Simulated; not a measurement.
# GaCuSe₂: zone-centre modes as displacements

GaCuSe₂ in the tetragonal space group I4̄2d, with a = 5.570 Å and c = 11.075 Å. The arrows show how the atoms move in two of the vibrations at the zone centre; half a period later all arrows turn round. Modes computed with PBEsol by linear response (a plane-wave cutoff of 420 eV and 8 × 8 × 8 k-points), at the computed lattice constants.

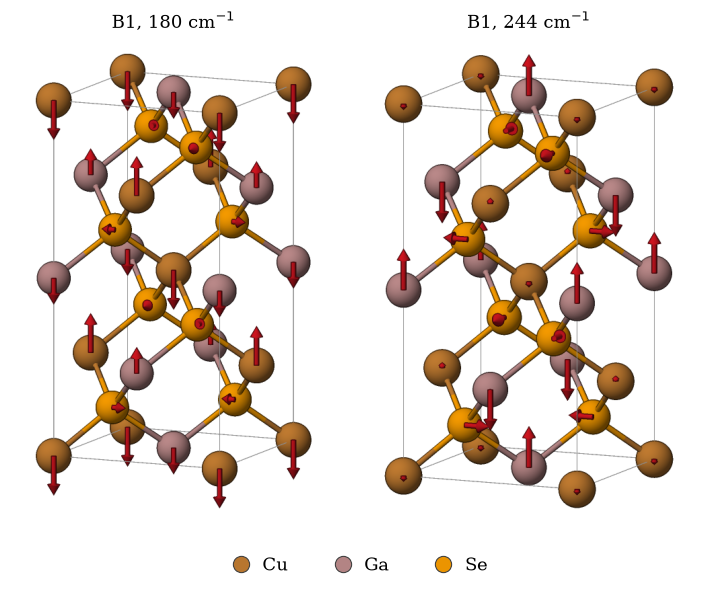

The B1 mode at 180 cm⁻¹: Cu has 54 % of the kinetic energy. The B1 mode at 244 cm⁻¹: Ga has 51 % of the kinetic energy.

Measured cost: 18 min on 4 threads of Arm Neoverse V2, shared host (DFPT phonons, PBEsol, GaCuSe2, 8 atoms, k-mesh 8×8×8, cutoff 420 eV).
